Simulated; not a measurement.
# Relaxation around Te on the O site in SrO

Te on the O site in SrO, a crystal with space group Fm3̄m: charge state −1, in a supercell of 54 atoms whose total spin moment was set to 1 μB. The atoms were relaxed with r²SCAN.

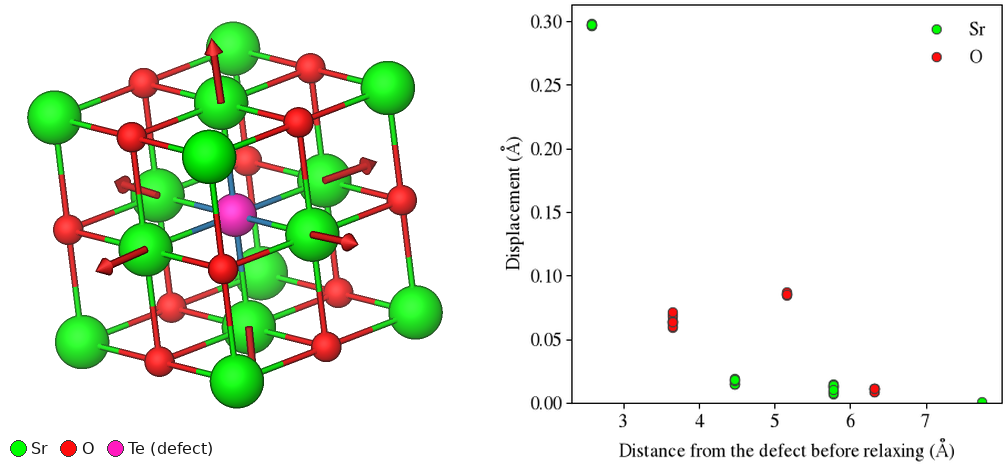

Left: the surroundings of the defect before relaxing, with arrows 5 times as long as the displacements. Right: how far each other atom moves.

The nearest neighbours of the Te atom are six Sr. Their distance from it grows from 2.58 to 2.88 Å on average. The largest displacement of another atom is 0.30 Å; beyond 5.5 Å, half the shortest distance between a defect and its periodic image, no atom moves by more than 0.02 Å.

The run (relaxation of atoms, r2SCAN, spin-polarised, Sr27TeO26, 54 atoms, charge -1, k-mesh 1×1×1, cutoff 500 eV) took 5.7 min on 4 threads of Arm Neoverse V1, shared host.
